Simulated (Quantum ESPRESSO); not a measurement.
# Bands by layer and vacuum level of the (100) face of wurtzite ZnO (28-atom slab), part 3 of 5

Aim: the bands that angle-resolved photoemission would see on the (100) face of wurtzite ZnO (28-atom slab), and the vacuum level.

From the literature, measured:
- Band energy, valence band maximum against Fermi level, without pump: -3.2 eV (photoelectron spectroscopy; n-type single crystal, Ar sputtered and annealed in ultrahigh vacuum; 100 K; referenced to the Fermi level of an n-doped sample, so it depends on doping and surface band bending; not the band gap). “Ultrafast generation and decay of a surface metal”, 2021, pmc:7881126.
- Work function, pristine mixed-terminated surface: 4.5 eV (laser photoelectron spectroscopy, secondary electron cutoff; hydrothermal single crystal, sputtered and annealed in UHV; Freshly annealed surface; illumination lowers the work function by a few 10 meV). “Local Aspects of Hydrogen-Induced Metallization of the ZnO(10\mathbf\overline10) Surface”, 2015, arxiv:1502.04869.

Quantum ESPRESSO 7.5; DFT, PBEsol, plane waves, ultrasoft GBRV pseudopotentials, scalar-relativistic.

So far, gap on the k-mesh (eV): step 3 (self-consistent run) 0.692.

### 5. Projected DOS and spectra

projwfc.x splits the states by atom and shell, which the spectra need, since each shell has its own cross section.

projwfc.in reads:

```
&projwfc
  prefix = 'pes'
  outdir = './tmp'
  filpdos = 'pes'
  ngauss = 0
  degauss = 0.00882
  DeltaE = 0.05
  Emin = -26.28
  Emax = 15.72
/
```

Launch:

```console
> OMP_NUM_THREADS=1 mpirun -n 4 projwfc.x -in projwfc.in > projwfc.out
```

The program printed:

```text
[banner, memory and clock lines left out]
Program PROJWFC v.7.5 starts

          URL

     ./tmp/pes.save/

     IMPORTANT: XC functional enforced from input :
     Exchange-correlation= PBESOL
                           (   1   4  10   8   0   0   0)
     Any further DFT definition will be discarded
     Please, verify this is what you really want

     Check: negative core charge=   -0.000002

     negative rho (up, down):  1.454E-03 0.000E+00

     Gaussian broadening (read from input): ngauss,degauss=   0    0.008820

     Calling projwave ....
     one sub-group per band group will be used

     linear algebra parallelized on   4 procs

  Problem Sizes
  natomwfc =          238
  nx       =          119
  nbnd     =          202
  nkstot   =           20
  npwx     =         3928
  nkb      =          434

     Atomic states used for projection
     (read from pseudopotential files):

     state #   1: atom   1 (Zn ), wfc  1 (l=0 m= 1)
     state #   2: atom   1 (Zn ), wfc  2 (l=1 m= 1)
     state #   3: atom   1 (Zn ), wfc  2 (l=1 m= 2)
     state #   4: atom   1 (Zn ), wfc  2 (l=1 m= 3)
     state #   5: atom   1 (Zn ), wfc  3 (l=2 m= 1)
     state #   6: atom   1 (Zn ), wfc  3 (l=2 m= 2)
     state #   7: atom   1 (Zn ), wfc  3 (l=2 m= 3)
     state #   8: atom   1 (Zn ), wfc  3 (l=2 m= 4)
     state #   9: atom   1 (Zn ), wfc  3 (l=2 m= 5)
     state #  10: atom   1 (Zn ), wfc  4 (l=0 m= 1)
     state #  11: atom   1 (Zn ), wfc  5 (l=1 m= 1)
     state #  12: atom   1 (Zn ), wfc  5 (l=1 m= 2)
     state #  13: atom   1 (Zn ), wfc  5 (l=1 m= 3)
     state #  14: atom   2 (O  ), wfc  1 (l=0 m= 1)
     state #  15: atom   2 (O  ), wfc  2 (l=1 m= 1)
     state #  16: atom   2 (O  ), wfc  2 (l=1 m= 2)
     state #  17: atom   2 (O  ), wfc  2 (l=1 m= 3)
     state #  18: atom   3 (Zn ), wfc  1 (l=0 m= 1)
     state #  19: atom   3 (Zn ), wfc  2 (l=1 m= 1)
     state #  20: atom   3 (Zn ), wfc  2 (l=1 m= 2)
[...]
state #  31: atom   4 (O  ), wfc  1 (l=0 m= 1)
     state #  32: atom   4 (O  ), wfc  2 (l=1 m= 1)
     state #  33: atom   4 (O  ), wfc  2 (l=1 m= 2)
     state #  34: atom   4 (O  ), wfc  2 (l=1 m= 3)
[...]
state #  48: atom   6 (O  ), wfc  1 (l=0 m= 1)
     state #  49: atom   6 (O  ), wfc  2 (l=1 m= 1)
     state #  50: atom   6 (O  ), wfc  2 (l=1 m= 2)
     state #  51: atom   6 (O  ), wfc  2 (l=1 m= 3)
[...]
state #  65: atom   8 (O  ), wfc  1 (l=0 m= 1)
     state #  66: atom   8 (O  ), wfc  2 (l=1 m= 1)
     state #  67: atom   8 (O  ), wfc  2 (l=1 m= 2)
     state #  68: atom   8 (O  ), wfc  2 (l=1 m= 3)
[...]
state # 218: atom  26 (O  ), wfc  1 (l=0 m= 1)
     state # 219: atom  26 (O  ), wfc  2 (l=1 m= 1)
     state # 220: atom  26 (O  ), wfc  2 (l=1 m= 2)
     state # 221: atom  26 (O  ), wfc  2 (l=1 m= 3)
[...]
state # 227: atom  27 (Zn ), wfc  3 (l=2 m= 2)
     state # 228: atom  27 (Zn ), wfc  3 (l=2 m= 3)
     state # 229: atom  27 (Zn ), wfc  3 (l=2 m= 4)
     state # 230: atom  27 (Zn ), wfc  3 (l=2 m= 5)
     state # 231: atom  27 (Zn ), wfc  4 (l=0 m= 1)
     state # 232: atom  27 (Zn ), wfc  5 (l=1 m= 1)
     state # 233: atom  27 (Zn ), wfc  5 (l=1 m= 2)
     state # 234: atom  27 (Zn ), wfc  5 (l=1 m= 3)
     state # 235: atom  28 (O  ), wfc  1 (l=0 m= 1)
     state # 236: atom  28 (O  ), wfc  2 (l=1 m= 1)
     state # 237: atom  28 (O  ), wfc  2 (l=1 m= 2)
     state # 238: atom  28 (O  ), wfc  2 (l=1 m= 3)

 k =   0.0000000000  0.0000000000  0.0000000000
==== e(   1) =  -120.48361 eV ====
     psi = 0.495*[#   1]+0.495*[# 222]+0.002*[#  45]+0.002*[# 198]
    |psi|^2 = 1.000
==== e(   2) =  -120.48361 eV ====
     psi = 0.495*[#   1]+0.495*[# 222]+0.002*[#  45]+0.002*[# 198]
    |psi|^2 = 1.000
==== e(   3) =  -120.11636 eV ====
     psi = 0.494*[#  35]+0.494*[# 188]+0.002*[#  83]+0.002*[# 164]+0.001*[#  11]
          +0.001*[# 232]
    |psi|^2 = 1.000
==== e(   4) =  -120.11636 eV ====
     psi = 0.494*[#  35]+0.494*[# 188]+0.001*[#  83]+0.001*[# 164]+0.001*[#  11]
          +0.001*[# 232]
    |psi|^2 = 1.000
==== e(   5) =  -119.97724 eV ====
     psi = 0.493*[#  73]+0.493*[# 154]+0.002*[# 113]+0.002*[# 130]+0.001*[#  45]
          +0.001*[#  62]+0.001*[# 181]+0.001*[# 198]
    |psi|^2 = 1.000
==== e(   6) =  -119.97724 eV ====
     psi = 0.494*[#  73]+0.494*[# 154]+0.001*[#  45]+0.001*[#  62]+0.001*[# 181]
          +0.001*[# 198]
    |psi|^2 = 1.000
==== e(   7) =  -119.95091 eV ====
     psi = 0.490*[# 103]+0.490*[# 120]+0.005*[#  96]+0.005*[# 147]+0.002*[#  83]
          +0.002*[# 164]
    |psi|^2 = 1.000
==== e(   8) =  -119.95078 eV ====
     psi = 0.496*[# 103]+0.496*[# 120]+0.001*[# 119]+0.001*[# 136]
    |psi|^2 = 1.000
==== e(   9) =  -119.93162 eV ====
     psi = 0.492*[#  86]+0.492*[# 137]+0.005*[# 113]+0.005*[# 130]+0.001*[#  62]
          +0.001*[# 181]
    |psi|^2 = 1.000
==== e(  10) =  -119.93161 eV ====
     psi = 0.495*[#  86]+0.495*[# 137]+0.002*[#  62]+0.002*[# 181]
    |psi|^2 = 1.000
==== e(  11) =  -119.84836 eV ====
     psi = 0.494*[#  52]+0.494*[# 171]+0.001*[#  28]+0.001*[#  83]+0.001*[# 164]
          +0.001*[# 215]+0.001*[#  96]+0.001*[# 147]
    |psi|^2 = 1.000
==== e(  12) =  -119.84836 eV ====
     psi = 0.494*[#  52]+0.494*[# 171]+0.001*[#  83]+0.001*[#  96]+0.001*[# 147]
          +0.001*[# 164]+0.001*[#  28]+0.001*[# 215]
    |psi|^2 = 1.000
==== e(  13) =  -119.54583 eV ====
     psi = 0.495*[#  18]+0.495*[# 205]+0.001*[#  45]+0.001*[# 198]+0.001*[#  62]
          +0.001*[# 181]
    |psi|^2 = 1.000
==== e(  14) =  -119.54582 eV ====
     psi = 0.495*[#  18]+0.495*[# 205]+0.002*[#  45]+0.002*[# 198]+0.001*[#  62]
          +0.001*[# 181]
    |psi|^2 = 1.000
==== e(  15) =   -74.97747 eV ====
     psi = 0.461*[#   2]+0.461*[# 223]+0.038*[#   4]+0.038*[# 225]
    |psi|^2 = 1.000
==== e(  16) =   -74.97747 eV ====
     psi = 0.461*[#   2]+0.461*[# 223]+0.038*[#   4]+0.038*[# 225]
    |psi|^2 = 1.000
[...]
psi = 0.499*[#   3]+0.499*[# 224]
[...]
psi = 0.499*[#   3]+0.499*[# 224]
[...]
psi = 0.461*[#   4]+0.461*[# 225]+0.038*[#   2]+0.038*[# 223]
[...]
psi = 0.461*[#   4]+0.461*[# 225]+0.038*[#   2]+0.038*[# 223]
[...]
psi = 0.489*[#  36]+0.489*[# 189]+0.011*[#  38]+0.011*[# 191]
[...]
psi = 0.489*[#  36]+0.489*[# 189]+0.011*[#  38]+0.011*[# 191]
[...]
psi = 0.499*[#  37]+0.499*[# 190]
[...]
psi = 0.499*[#  37]+0.499*[# 190]
[...]
psi = 0.488*[#  38]+0.488*[# 191]+0.011*[#  36]+0.011*[# 189]
[...]
+0.038*[# 184]+0.034*[#  48]+0.034*[# 201]+0.026*[#  10]+0.026*[# 231]
          +0.021*[#  83]+0.021*[# 164]+0.017*[#  44]+0.017*[# 197]+0.017*[#  99]
          +0.017*[# 150]+0.015*[#  27]+0.015*[# 214]+0.015*[#  14]+0.015*[# 235]
[...]
+0.001*[# 226]+0.001*[# 234]+0.001*[#  69]+0.001*[# 167]
[...]
psi = 0.180*[#  31]+0.180*[# 218]+0.080*[#  99]+0.080*[# 150]+0.069*[#  69]
[...]
+0.001*[#  44]+0.001*[#  61]+0.001*[# 180]
[...]
psi = 0.123*[#  31]+0.123*[# 218]+0.087*[# 116]+0.087*[# 133]+0.085*[#  65]
[...]
+0.001*[#  62]+0.001*[# 181]
[...]
psi = 0.136*[#  65]+0.136*[# 184]+0.081*[#  99]+0.081*[# 150]+0.067*[#  31]
[...]
+0.001*[# 124]+0.001*[# 181]
[...]
+0.001*[#  77]+0.001*[#  93]+0.001*[# 144]+0.001*[# 158]
[...]
+0.001*[#  58]+0.001*[# 209]
[...]
+0.001*[#  13]+0.001*[#  58]+0.001*[# 177]+0.001*[# 234]
[...]
+0.001*[#  24]+0.001*[# 211]+0.001*[# 226]
[...]
+0.001*[#  24]+0.001*[# 211]+0.001*[# 226]
[...]
+0.001*[#  51]+0.001*[# 204]+0.001*[#  59]+0.001*[#  72]
[...]
+0.003*[# 186]+0.002*[#  12]+0.002*[# 233]
[...]
+0.003*[# 186]+0.002*[#  12]+0.002*[# 233]
[...]
+0.001*[#  77]+0.001*[# 158]
[...]
+0.001*[# 231]
[...]
+0.002*[#  92]+0.002*[# 143]+0.001*[#  28]+0.001*[# 215]
[...]
+0.001*[# 236]
[...]
+0.007*[#   9]+0.007*[# 230]+0.002*[#  26]+0.002*[# 213]
[...]
+0.001*[#  82]+0.001*[# 163]
[...]
+0.001*[#  24]+0.001*[#  83]+0.001*[# 164]+0.001*[# 211]
[...]
+0.001*[# 237]
[...]
+0.001*[# 109]+0.001*[# 126]+0.001*[# 146]+0.001*[# 147]
[...]
+0.002*[# 236]+0.002*[#  41]+0.002*[# 194]
[...]
+0.001*[#  32]+0.001*[# 219]
[...]
+0.003*[# 152]+0.003*[# 213]+0.001*[#  16]+0.001*[# 237]
[...]
+0.001*[# 228]+0.001*[#  39]+0.001*[# 192]
[...]
+0.002*[#  17]+0.002*[# 238]+0.001*[#   7]+0.001*[# 228]
[...]
+0.005*[# 186]+0.002*[#  57]+0.002*[# 176]
[...]
+0.002*[# 114]+0.002*[# 131]+0.002*[#  94]+0.002*[# 145]
[...]
+0.001*[# 130]+0.001*[# 146]+0.001*[#  61]+0.001*[# 180]
[...]
+0.001*[#  93]+0.001*[# 113]+0.001*[# 130]+0.001*[# 144]
[...]
+0.001*[#  46]+0.001*[# 199]+0.001*[#  84]+0.001*[# 165]
[...]
+0.002*[# 131]+0.001*[#  71]+0.001*[# 169]
[...]
+0.001*[# 166]+0.001*[# 102]+0.001*[# 153]
[...]
+0.002*[# 162]+0.001*[#  12]+0.001*[# 233]
[...]
+0.001*[# 101]+0.001*[# 114]+0.001*[# 131]+0.001*[# 152]
[...]
+0.001*[# 151]+0.001*[# 217]
[...]
+0.002*[#  46]+0.002*[# 199]+0.002*[#  33]+0.002*[# 220]
[...]
+0.002*[# 200]+0.001*[#  34]+0.001*[# 221]
[...]
+0.001*[#  90]+0.001*[# 141]+0.001*[# 209]
[...]
+0.002*[# 144]+0.002*[# 238]
[...]
+0.001*[# 107]+0.001*[# 124]
[...]
+0.001*[# 237]
[...]
+0.001*[#  34]+0.001*[# 221]
[...]
+0.001*[# 215]
[...]
+0.001*[#  50]+0.001*[# 203]
[...]
+0.001*[# 110]+0.001*[# 127]
[...]
+0.001*[# 134]
[...]
+0.002*[#  26]+0.002*[# 213]
[...]
+0.001*[#  95]+0.001*[# 146]+0.001*[# 168]
[...]
+0.001*[# 214]+0.001*[# 219]
[...]
+0.001*[# 214]
[...]
+0.002*[# 180]+0.002*[#   8]+0.002*[# 229]+0.001*[#  22]
[...]
+0.001*[# 184]
[...]
+0.018*[# 230]+0.011*[#  57]+0.011*[# 176]
[...]
+0.018*[# 230]+0.011*[#  57]+0.011*[# 176]
[...]
+0.001*[# 238]+0.001*[# 119]+0.001*[# 136]
[...]
+0.001*[#  90]+0.001*[# 141]+0.001*[# 163]+0.001*[# 217]
[...]
+0.001*[# 218]
[...]
[... cut ...]
[...]
+0.001*[# 184]+0.001*[# 218]
[...]
+0.001*[# 184]+0.001*[# 218]
[...]
+0.001*[#  42]+0.001*[# 195]+0.001*[#  15]+0.001*[# 236]
[...]
+0.001*[#  42]+0.001*[# 195]+0.001*[#  15]+0.001*[# 236]
[...]
+0.003*[#  58]+0.003*[# 177]
[...]
+0.003*[#  58]+0.003*[# 177]
[...]
+0.001*[# 125]
[...]
+0.001*[# 125]
[...]
+0.001*[# 126]+0.001*[#  70]+0.001*[#  72]
[...]
+0.001*[# 126]+0.001*[#  70]+0.001*[#  72]
    |psi|^2 = 1.000
==== e( 139) =    -0.85555 eV ====
     psi = 0.235*[#  22]+0.235*[# 209]+0.097*[#  25]+0.097*[# 212]+0.076*[#  60]
[...]
+0.001*[# 143]+0.001*[# 219]+0.001*[#  51]+0.001*[# 204]
    |psi|^2 = 1.000
==== e( 140) =    -0.85555 eV ====
     psi = 0.235*[#  22]+0.235*[# 209]+0.097*[#  25]+0.097*[# 212]+0.076*[#  60]
[...]
+0.001*[# 143]+0.001*[# 219]+0.001*[#  51]+0.001*[# 204]
    |psi|^2 = 1.000
==== e( 141) =    -0.62711 eV ====
     psi = 0.074*[#  81]+0.074*[# 162]+0.059*[#   9]+0.059*[# 230]+0.040*[#  41]
[...]
+0.001*[# 170]+0.001*[#   6]+0.001*[#  23]+0.001*[# 210]
    |psi|^2 = 0.999
==== e( 142) =    -0.62711 eV ====
     psi = 0.074*[#  81]+0.074*[# 162]+0.059*[#   9]+0.059*[# 230]+0.040*[#  41]
[...]
+0.001*[# 170]+0.001*[#   6]+0.001*[#  23]+0.001*[# 210]
    |psi|^2 = 0.999
==== e( 143) =    -0.56640 eV ====
     psi = 0.087*[# 111]+0.087*[# 128]+0.039*[#  23]+0.039*[# 210]+0.035*[# 118]
[...]
+0.001*[# 178]+0.001*[# 231]+0.001*[# 235]
    |psi|^2 = 0.999
==== e( 144) =    -0.56640 eV ====
     psi = 0.087*[# 111]+0.087*[# 128]+0.039*[#  23]+0.039*[# 210]+0.035*[# 118]
[...]
+0.001*[# 178]+0.001*[# 231]+0.001*[# 235]
    |psi|^2 = 0.999
==== e( 145) =    -0.51594 eV ====
     psi = 0.073*[#  94]+0.073*[# 145]+0.041*[#  26]+0.041*[# 213]+0.033*[# 101]
[...]
+0.003*[# 112]+0.003*[# 129]+0.003*[# 118]+0.003*[# 135]+0.003*[# 199]
          +0.003*[#  43]+0.003*[# 119]+0.003*[# 136]+0.003*[# 196]+0.003*[# 109]
          +0.003*[# 126]+0.003*[#  61]+0.003*[# 180]+0.002*[# 107]+0.002*[# 111]
          +0.002*[# 124]+0.002*[# 128]+0.002*[#   8]+0.002*[# 100]+0.002*[# 151]
          +0.002*[#  63]+0.002*[#  78]+0.002*[# 159]+0.002*[# 182]+0.002*[# 229]
          +0.002*[#  22]+0.002*[#  50]+0.002*[#  93]+0.002*[# 144]+0.001*[# 114]
          +0.001*[# 131]+0.002*[# 203]+0.002*[# 209]+0.001*[# 116]+0.001*[# 133]
          +0.001*[#  77]+0.001*[#  79]+0.001*[#  81]+0.001*[#  83]+0.001*[# 158]

    |psi|^2 = 0.999
==== e( 146) =    -0.51594 eV ====
     psi = 0.073*[#  94]+0.073*[# 145]+0.041*[#  26]+0.041*[# 213]+0.033*[# 101]
          +0.033*[# 152]+0.031*[#  58]+0.031*[# 177]+0.023*[
```

It took 25 s on 4 MPI ranks of Intel Xeon at 2.70GHz, shared host.

Numbers from this step:

| Property | Result |
| --- | --- |
| zero of energy | valence-band maximum |
| gap from the DOS mesh | 0.692 eV |
| share of occupied states in no projected shell | 0.0012 of the occupied states in the window |

The DOS has structure finer than the step of the table below, so its rows give means over 2 eV, whole bins alone (the curve runs from -20.0 to 6.73 eV). Peaks (eV: height): total -17.4: 40.9, -5.7: 87.1, -4.6: 95.5, -1.5: 36.4; Zn 3d -5.7: 63.4, -4.6: 92.1; O 2p -6.3: 19.2, -5.7: 20.5, -1.5: 24.5; Zn 4p -17.4: 6.06, 4.5: 3.21, 5.6: 4.89, 6.0: 4.66; Zn 4s -6.3: 3.81, -3.9: 2.44, 5.5: 2.14, 6.0: 1.82.

DOS against E, zero at the valence-band maximum; means over each step; values in states/eV/cell:

```tsv
E (eV)	total	Zn 3d	O 2p	Zn 4p	Zn 4s	O 2s
-18	12.0	0.337	0.00458	1.93	0.561	9.17
-16	1.99	0.0765	0.0107	0.269	0.0750	1.55
-14	0	0	0	0	0	0
-12	0	0	0	0	0	0
-10	0	0	0	0	0	0
-8	0	0	0	0	0	0
-6	42.4	28.9	10.8	1.33	1.24	0.0766
-4	39.6	32.8	4.61	0.745	1.12	0.341
-2	23.4	6.25	14.3	1.85	0.612	0.305
0	6.66	1.37	4.90	0.261	0.0558	0.0298
2	1.23	0.0169	0.300	0.332	0.335	0.233
4	4.70	0.0244	0.985	2.03	0.916	0.647
```

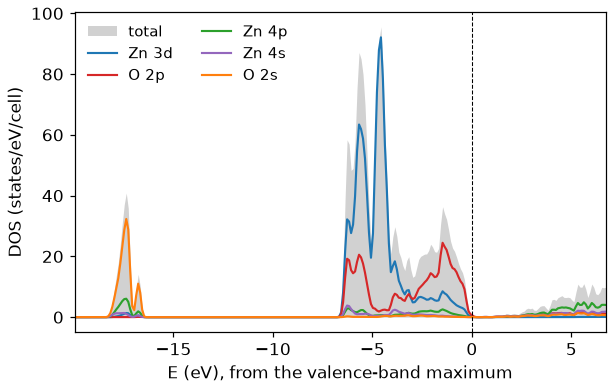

DOS, plotted against E.

This run's widths, added to any smearing of the DOS itself: Gaussian 0.2 eV, Lorentzian 0.1 eV. Intensity against binding energy, zero at the valence-band maximum; values in % of the maximum within 13 eV:

```tsv
binding energy (eV)	21.2 eV	40.8 eV	1486.7 eV	5414.7 eV
0.0	6.74	5.65	0.835	0.908
2.5	44.9	32.0	10.5	15.6
5.0	39.0	54.2	47.4	48.3
7.5	0.932	0.922	0.626	0.728
10.0	0.178	0.180	0.129	0.165
12.5	-	0.0883	0.0712	0.126
15.0	-	0.0946	0.113	0.329
17.5	-	13.5	29.7	107
```

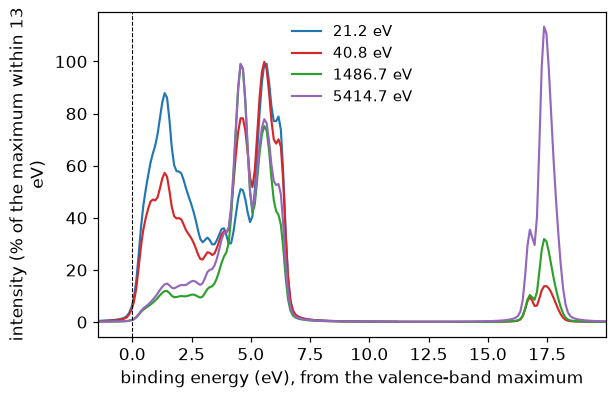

Intensity against binding energy.

Maxima picked by a test of local sharpness, so broad peaks and shoulders can be missing; peaks within 0.45 eV of a curve's cut are left out. Valence peaks, by row:

```tsv
photon energy (eV)	binding energy (eV)	height (% of the maximum within 13 eV)	main shell	its share (%)
21.2	6.194	78.87	O 2p	79.17
21.2	5.644	100	O 2p	69.37
21.2	4.594	51.38	Zn 3d	78.83
21.2	3.844	36.29	O 2p	73.35
21.2	3.194	32.44	O 2p	84.87
21.2	1.394	88.2	O 2p	94.98
40.8	17.39	13.89	O 2s	92.22
40.8	16.74	9.578	O 2s	89.84
40.8	6.194	70.4	O 2p	52.75
40.8	5.594	100	Zn 3d	60.16
40.8	4.594	78.86	Zn 3d	90.11
40.8	3.894	34.81	Zn 3d	55.2
40.8	3.194	26.94	O 2p	64.83
40.8	1.394	57.37	O 2p	86.73
1487	17.39	32.2	O 2s	92.39
1487	16.79	10.45	O 2s	91.42
1487	5.594	75.45	Zn 3d	97.16
1487	4.594	100	Zn 3d	99.24
1487	2.544	10.56	Zn 3d	81.97
1487	1.444	12.03	Zn 3d	81.41
5415	17.39	114.7	O 2s	92.71
5415	16.79	35.72	O 2s	91.73
5415	6.144	53.09	Zn 3d	69.71
5415	5.594	78.12	Zn 3d	90.49
5415	4.594	100	Zn 3d	96.29
5415	2.594	15.82	Zn 3d	52.87
5415	1.444	14.81	Zn 3d	64.02
```

The intensity has structure finer than the step of the table below, so its rows give means over 2.5 eV, whole bins alone (the curve runs from -20.0 to 1.43 eV). Peaks (eV: height): Zn L-alpha -4.67: 99.7; O K -5.67: 83.0, -1.37: 99.7; O K, E along x -6.17: 81.6, -1.37: 89.0; O K, E along y -5.67: 88.8, -1.37: 123; O K, E along z -5.67: 79.3, -1.37: 86.9.

Shapes are the site's partial DOS without matrix elements, which overweights lines from ligand s bands. Intensity against emission energy less the core level's binding energy, zero at the valence-band maximum; means over each step; values in % of the unpolarised maximum:

```tsv
emission energy less the core level's binding energy (eV)	Zn L-alpha	O K	O K, E along x	O K, E along y	O K, E along z
-17.5	0.761	0.100	0.0576	0.107	0.135
-15.0	0.352	0.0690	0.0683	0.0695	0.0693
-12.5	0.546	0.116	0.119	0.117	0.113
-10.0	1.30	0.267	0.278	0.271	0.254
-7.5	11.3	7.85	9.36	7.96	6.25
-5.0	76.1	42.7	43.5	43.9	40.7
-2.5	19.1	54.4	54.1	53.8	55.2
0.0	5.06	28.7	26.0	27.7	32.3
```

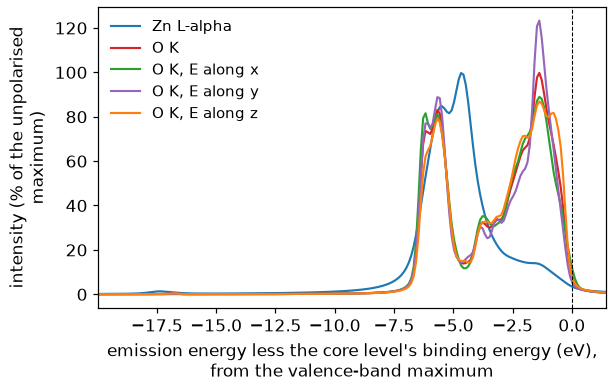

Intensity, plotted against emission energy less the core level's binding energy.

[end of part 3 of 5]

[Logs are printed without paths, hosts, clocks, repeated set-up lines and the standing remarks that a program may print on its own settings, such as how far it seeks lower states.]

[Hosts, paths, dates, database ids (printed as entryN), source tags and the programs' standing remarks are cut or masked in the printed files.]

[Maps of the electrostatic potential energy from the unnamed code leave out the sawtooth potential of an applied field or a dipole correction, so their vacuum need not be flat; work functions include it.]
